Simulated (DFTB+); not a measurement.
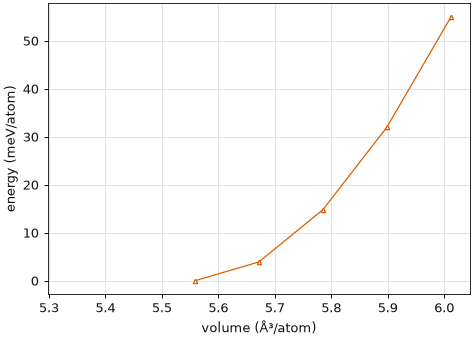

Plotted: energy against volume for C, space group Fd-3m (No. 227).

Cell as given: a = 2.522 Å, b = 2.522 Å, c = 2.522 Å, α = 60.00°, β = 60.00°, γ = 60.00°; 2 atoms.

How it was computed, with DFTB+ 25.1: tight-binding or semiempirical theory, no spin polarisation; energies at scaled volumes of the given cell, shape and fractions fixed, counted from the fit's minimum, third-order Birch-Murnaghan fit. Level: GFN1-xTB.

- k mesh: 10×10×10
- occupations: Fermi–Dirac
- smearing width: 0.05 eV
- potentials: the method's own minimal valence basis

The points at volume 5.3315 Å³/atom and 5.4450 Å³/atom are left out of the plot. What values does the calculation give there?

```json
{"volume (Å³/atom)": "5.3315", "energy (meV/atom)": "15.93"}
{"volume (Å³/atom)": "5.4450", "energy (meV/atom)": "3.74"}
```

Keep in mind: older periodic electrostatics.

Run times: 8 timed runs behind this took 0.61 to 5.5 s of wall time each (median 0.79 s), on one thread of Intel Xeon Platinum 8488C (Sapphire Rapids). Launch command: `dftb+ > dftb.out`. The hosts were shared with other jobs, which can slow a run.
